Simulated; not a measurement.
# The vacancy V_F in MgF2 (P4_2/mnm) at charge 0, part 2 of 2

One charge state (0) of a vacancy in MgF2 (P4_2/mnm), run in a cell of 72 host atoms with 1 F taken out.

Plane-wave PAW DFT, PBEsol; relaxation and single points of a defect supercell.

So far: Starting point; Geometry, PBEsol.

## Step 3: Levels and charges at this geometry

Level of this step: plane-wave PAW DFT, PBEsol; single point of a neutral defect supercell on the structure relaxed with PBEsol; PAW set soft_1.

Defect states can disperse in a cell of this size, so the energy is taken again at a 2×2×2 shifted mesh, on the relaxed structure. This run also reports how far each state near the gap is spread, and the spin density at the nuclei.

The sampling is now a 2×2×2 shifted mesh.

q0_M1.point/input.yaml reads:

```yaml
crystal:
  checkpoint: "../q0_M1.relax.run"
  host: checkpoint
basis:
  ecutwfc: 420
  xc_grid: 2
hamiltonian:
  xc: pbesol
  pseudopotentials: { kind: paw, paw: { folder: soft_1 }, xc_functional: pbe }
kpoints:
  mp_grid: { grid: [2, 2, 2], shift: [0.5, 0.5, 0.5] }
magnetization:
  spin_polarized: true
  initial_magnetization: 1
  spin_locking: { lock_magnetization: hard }
scf:
  occupations: { method: fermi_dirac, width: 0.01 }
  max_iter: 80
output:
  forces: true
  eigenvalues: true
  charged_corrections:
    epsilon: [2.03, 2.03, 2.06]
    static_epsilon: [5.73, 5.73, 4.84]
    defect_position: [0.401731, 0.598269, 0.5]
  eigenstates: { localisation: true }
  populations: true
  efg: {}
checkpoint:
  read: "../q0_M1.relax.run"
  write: "../q0_M1.point.run"
  compress: false
  write_wavefunctions: false
  write_every: 100000
```

Launch:

```sh
dft run input.yaml --threads 4 --pin off --max-ram 7536MiB --backend cpu --events-out ev --progress --plain --runs-dir out
```

Numbers of over 12 decimals in the logs are rounded to 6 here.

The log of the run:

```text
[...]
crystal.checkpoint: the structure is that of <dir>, a `relax` run, at its step 5: its result, under pbesol at a charge of 0 e; 71 atoms read, 0 with a starting moment; crystal.structure_sha256 for this input is
[...]
Crystal: 71 atoms, lattice volume = 756.216 Å³
Basis set: ecut = 420 eV, 14787 PW (Γ), exchange–correlation on 128×128×128 points (8 copies of the dense FFT grid, shifted against one another)
Bands: 356, of which v1, the nominal top of the filled ones, is band 285 counted from 1 (284 counted from 0)
Symmetry: 1 space group operations
[...]
k-points: 4 of 8 (time reversal used)
[...]
Starting moments: Σ|m| = 1 μB on 71 of 71 sites; this step starts from the density that it was given
[...]
iter 1 solved again at ethr=8.79e-8 eV; its pass at ethr=3.10e-3 eV (dr2=5.00e-4 eV) is discarded
[...]
SCF iter   5: F=-83625.810198 eV  HF=-83625.810198 eV  |F-HF|=2.91e-11  |Δ(HF+E_count)|=   3.17e-9  Δρ=1.40e-7 (↑1.30e-7 ↓1.40e-7)  dr2=3.39e-10  dr2_m=1.09e-11  M=1.000 μB ∫|m|=1.014 μB  ethr=1.00e-12  ⟨swp⟩=2.5  Hψ=5160  notcnv=0
SCF 1 converged in 5 iterations: F = -83625.810198 eV  dr2 = 3.39e-10
[...]
SCF converged after 5 iterations
Magnetization: 1.0000 μB (285.0000 up, 284.0000 down)
Absolute magnetization: 1.0099 μB (∫|ρ↑−ρ↓|, with the PAW one-centre terms)
[...]
Per-site moments (μB) at R_I (Å): [(0.000302259, 0.806426), (2.800830943519179e-5, 0.805537), (0.000294658, 0.807575), [... 68 left out ...]
Free energy (F): -83625.810198 eV
[...]
Internal energy: -83625.810198 eV  (E = F + TS)
E sigma→0 (E₀):  -83625.810198 eV
Fermi energy:    8.476309 (↑ 9.098465, ↓ 5.857379) eV
[...]
--- Forces (eV/Å), atoms counted from 1 ---
  atom   1  Mg     0.00056319     0.00072750    -0.00125734
  atom   2  Mg    -0.00160867    -0.00061160    -0.00008245
  [... 6 atoms left out ...]
  atom   9  F      0.00068861     0.00232196     0.00214510
  [... 5 atoms left out ...]
  atom  15  F     -0.00015560     0.00108824    -0.00106503
  [... 9 atoms left out ...]
  atom  25  Mg    -0.00081839     0.00020473    -0.00013123
  [... 1 atom left out ...]
  atom  27  F      0.00094867    -0.00174846     0.00185989
  atom  28  F      0.00298667    -0.00088243     0.00117943
  [... 3 atoms left out ...]
  atom  32  F      0.00090667    -0.00184077    -0.00213242
  [... 1 atom left out ...]
  atom  34  F      0.00223483    -0.00065435    -0.00107978
  [... 12 atoms left out ...]
  atom  47  F     -0.00189218     0.00143136     0.00074170
  [... 13 atoms left out ...]
  atom  61  Mg     0.00153975    -0.00106380     0.00120100
  [... 5 atoms left out ...]
  atom  67  Mg     0.00135996    -0.00035631    -0.00135282
  [... 4 atoms left out ...]
  max |Σ_I F_I| component: 5.28e-6 eV/Å
--- PAW observables at the nuclei: V_zz in 10²¹ V/m², potentials from the cell's mean, atoms counted from 1 ---
  [... 16 lines on atoms farther from the defect left out ...]
  atom   9  F  V_zz =    -4.799153   η = 0.3609   by run symmetry: allowed
            electrostatic potential = -735.856026 V   contact ρ = 3114.802810 e/Å³   contact ρ_s (e/Å³): all electrons +0.312588, valence +0.340670
  [... 10 lines on atoms farther from the defect left out ...]
  atom  15  F  V_zz =    -4.799800   η = 0.3606   by run symmetry: allowed
[...]
atom  25  Mg V_zz =    -0.977678   η = 0.6159   by run symmetry: allowed
[...]
atom  27  F  V_zz =    -4.660213   η = 0.3280   by run symmetry: allowed
[...]
atom  28  F  V_zz =    -4.659430   η = 0.3285   by run symmetry: allowed
[...]
atom  32  F  V_zz =    -4.659536   η = 0.3284   by run symmetry: allowed
[...]
atom  34  F  V_zz =    -4.660076   η = 0.3280   by run symmetry: allowed
[...]
atom  47  F  V_zz =    -5.242957   η = 0.5823   by run symmetry: allowed
[...]
atom  61  Mg V_zz =    +1.293629   η = 0.2391   by run symmetry: allowed
[...]
atom  67  Mg V_zz =    +1.293977   η = 0.2408   by run symmetry: allowed
[...]
--- Band table (eV; the first three rows and the last of 8) ---
[...]
[... further k-points left out ...]
--- Löwdin populations: 71 sites ---
  site symbol       q [e]    m [muB]
     0     Mg      8.3443     0.0005
     1     Mg      8.3443     0.0003
  [... 6 atoms left out ...]
     8      F      7.7798     0.0091
  [... 5 atoms left out ...]
    14      F      7.7798     0.0091
  [... 9 atoms left out ...]
    24     Mg      8.5178     0.2061
  [... 1 atom left out ...]
    26      F      7.7795     0.0098
    27      F      7.7795     0.0098
  [... 3 atoms left out ...]
    31      F      7.7795     0.0098
  [... 1 atom left out ...]
    33      F      7.7795     0.0098
  [... 12 atoms left out ...]
    46      F      7.7800     0.0182
  [... 13 atoms left out ...]
    60     Mg      8.4926     0.1772
  [... 5 atoms left out ...]
    66     Mg      8.4926     0.1772
  [... 4 atoms left out ...]
  spilling = 0.004689 (of n_electrons = 569.000000)
```

Wall time 1.7 min (4 threads of Intel Xeon Platinum 8223CL at 3.00GHz (Skylake/Cascade Lake), shared host); peak memory 5.1 GiB; 6.7 min of CPU time.

Reading the cycles: dr2 is the Hartree energy of the density residual (eV), the measure of convergence; HF is the Harris–Foulkes estimate of the energy, which meets the free energy F at convergence.

Under PBEsol at a 2×2×2 shifted mesh the largest force component on this structure is 0.00 eV/Å.

States next to the filling edge at the first k-point, on the run's own zero (eigenstates.tsv). The participation number counts the atoms that a state is spread over, of 71; bands count from 0.

```csv
spin,band,energy (eV),occupation,participation,largest share on,share
down,278,2.143,1.00,40.3,F38,0.05
down,279,2.152,1.00,33.3,F17,0.04
down,280,2.204,1.00,28.8,F6,0.07
down,281,2.220,1.00,34.6,F50,0.05
down,282,2.229,1.00,31.3,F62,0.07
down,283,2.437,1.00,45.9,F45,0.03
down,284,9.275,0.00,11.6,Mg25,0.17
down,285,10.679,0.00,63.1,Mg25,0.03
down,286,11.517,0.00,57.2,F47,0.03
down,287,11.569,0.00,55.5,F22,0.03
down,288,12.102,0.00,48.7,F6,0.04
up,279,2.148,1.00,32.7,F17,0.05
up,280,2.200,1.00,28.5,F71,0.07
up,281,2.215,1.00,34.0,F50,0.05
up,282,2.225,1.00,30.7,F62,0.07
up,283,2.433,1.00,45.6,F45,0.03
up,284,7.676,1.00,7.4,Mg25,0.22
up,285,10.523,0.00,67.9,F39,0.02
up,286,11.446,0.00,52.6,F47,0.04
up,287,11.458,0.00,50.4,Mg61,0.04
up,288,12.008,0.00,48.9,F6,0.04
up,289,12.358,0.00,28.1,Mg61,0.08
```

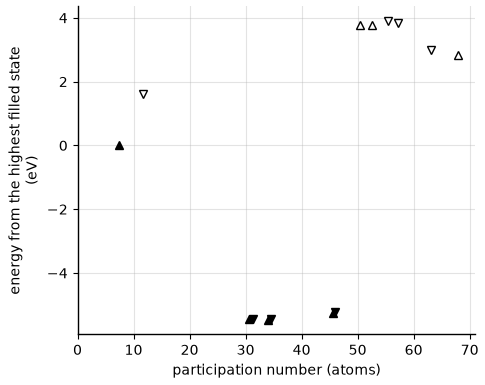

States next to the filling edge at the first k-point: energy against spread. Filled marks are occupied, open marks empty; triangles up and down are the spins.

Under PBEsol at the first k-point of a 2×2×2 shifted mesh, the highest filled state is spin up, spread over 7 of 71 atoms, and the lowest empty one, 1.60 eV above it, is spin down, spread over 12 of 71 atoms.

Löwdin populations of the atoms near the centre, and their excess over far atoms of the same element, which can also hold differences between inequivalent host sites (the log counts sites from 0):

| atom | distance from the centre (Å) | electrons | excess |
| --- | --- | --- | --- |
| Mg25 | 1.91 | 8.518 | 0.173 |
| Mg67 | 1.96 | 8.493 | 0.148 |
| Mg61 | 1.96 | 8.493 | 0.148 |
| F47 | 2.52 | 7.780 | 0.002 |
| F34 | 2.76 | 7.780 | 0.002 |
| F28 | 2.77 | 7.780 | 0.002 |
| F32 | 2.77 | 7.780 | 0.002 |
| F15 | 2.77 | 7.780 | 0.002 |

The atoms' spheres hold 0.18 of the 1 μB, none over 0.03 μB.

Isotropic hyperfine couplings from the contact spin densities (Fermi contact term with core polarisation, no dipolar part), the largest:

```
atom  isotope  distance from the centre (Å)  contact spin density (e/Å³)  A (MHz)
 F47      19F                          2.52                        0.571    356.3
 F15      19F                          2.77                        0.313    195.0
  F9      19F                          2.77                        0.313    194.9
 F64      19F                          2.78                        0.313    194.9
 F70      19F                          2.78                        0.312    194.8
 F27      19F                          2.77                        0.303    189.2
 F32      19F                          2.77                        0.303    189.2
 F34      19F                          2.76                        0.303    188.9
 F28      19F                          2.77                        0.303    188.9
 F22      19F                          3.04                        0.184    114.4
```

From the caveats of place-levels on the PBEsol run of this state at a 2×2×2 shifted mesh, each cut to its opening words:

- charge 0 (1 μB): flagged: stability check not made

## Step 4: Results

```yaml
charge: 0
total_moment: 1.00 μB, locked in the input
energy_gained_in_the_first_finished_relaxation_of_this_state_as_set_up: 0.83 eV, from the randomly displaced start
largest_displacement_from_the_ideal_sites: 0.05 Å
atoms_nearest_to_the_centre: Mg 1.91, Mg 1.96, Mg 1.96, F 2.52, F 2.76, F 2.77, F 2.77, F 2.77, F 2.77, F 2.77, F 2.78, F 2.78 Å
highest_filled_state_at_the_first_k_point: spin up, spread over 7 of 71 atoms
lowest_empty_state_at_the_first_k_point: 1.60 eV above it, spin down, spread over 12 of 71 atoms
largest_contact_hyperfine_coupling: 356 MHz (19F, F47)
```

In words: At charge 0 the cell relaxes by 0.83 eV from its start (a figure that depends in part on that start) in its first finished relaxation; after the last one (PBEsol) atoms stand up to 0.05 Å from the ideal sites; at the first k-point the highest filled state is spread over 7 of 71 atoms and the lowest empty one lies 1.60 eV above it. place-levels (PBEsol) holds charge 0 at 1 μB, and puts (+1/0) at 5.29 eV and (0/−1) at 6.40 eV above the valence top, with a gap of 7.19 eV. The energy fell by 0.833 eV from the randomly displaced start; against the sites as typed, Mg25 ends farthest off, by 0.05 Å, once the mean shift is taken out. Limits: PBEsol makes the gap too small and tends to spread out bound carriers.

[Logs are printed without paths, hosts, clocks, repeated set-up lines and the standing remarks that a program may print on its own settings, such as how far it seeks lower states.]

[Hosts, paths, dates, database ids (printed as entryN), source tags and the programs' standing remarks are cut or masked in the printed files.]

[A defect's name tells the site on which it was built; relaxed atoms can leave that site.]

[For some hosts the program warned that the k-mesh of the response run may be too coarse for force constants and the static dielectric constant; such warnings are not shown here.]
